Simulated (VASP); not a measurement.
# Electron bands of HfSi, by element

HfSi, orthorhombic, space group Pnma (No. 62), with a = 7.068 Å, b = 3.870 Å and c = 5.359 Å. A PBEsol calculation by VASP (5 × 8 × 6 k-points). The size of the dots shows how much of each state lies on each element, as shares of the weight projected on atoms.

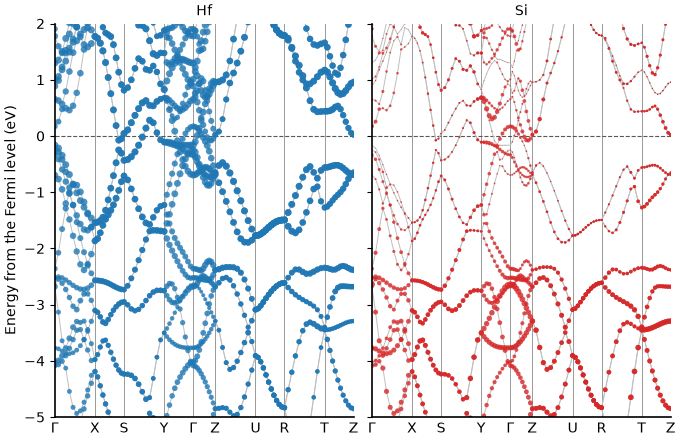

Within 0.3 eV of the Fermi level the states on these lines have 84 % of their weight on Hf and 16 % on Si. The run leaves out spin–orbit coupling, which for Hf splits and shifts bands noticeably.

Run time: 56 s on 8 MPI ranks of Intel Xeon Platinum 8488C (Sapphire Rapids), shared host (VASP, SCF and bands, PBEsol, HfSi, 8 atoms, k-mesh 5×8×6, cutoff 400 eV).
